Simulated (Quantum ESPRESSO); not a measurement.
# 1T-TaSe₂ monolayer: X-ray emission and the states behind it

1T-TaSe₂ monolayer, with a = 3.437 Å in the plane. Calculated in Quantum ESPRESSO with the PBEsol functional (a plane-wave cutoff of 544 eV and 12 × 12 × 1 k-points). Each emission line was made from the density of states around the emitting atom, broadened by 0.8 eV (Gaussian, full width), by the core hole's lifetime and by 0.08 eV more for each eV of depth, for the lifetime of the hole that is left in the band, without transition matrix elements; energies count from the Fermi level, not from the core level.

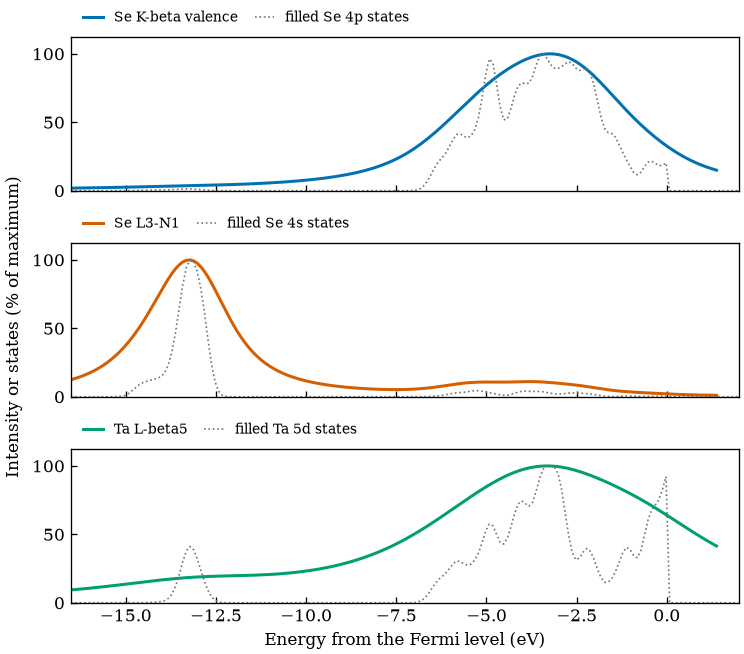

Maxima of at least 15 % of a line's height: Se K-beta valence at −3.2 eV; Se L3-N1 at −13.2 eV; Ta L-beta5 at −3.3 eV. Each line shows only some of the states around its own atom: Se K-beta valence the p states of Se; Se L3-N1 the s states of Se; Ta L-beta5 the d states of Ta.

The run has no spin–orbit coupling, which matters for Ta. The real material distorts into a charge-density wave below some temperature, which this small cell can't hold.

Wall times in the study that this comes from, which may hold more runs than are used here (TaSe2, 3 atoms, k-mesh 12×12×1, cutoff 544.2 eV), all on 4 MPI ranks of Arm Neoverse V2, shared host:

| program | run | level | wall time |
| --- | --- | --- | --- |
| Quantum ESPRESSO's pw.x | SCF | PBEsol, spin-polarised | 39 s |
| Quantum ESPRESSO's projwfc.x | projections | PBEsol | 1.2 s |

Each time is that of one step. Some steps read the files of earlier runs, which need not all be listed here.

[This study's Quantum ESPRESSO runs used version 7.5.]
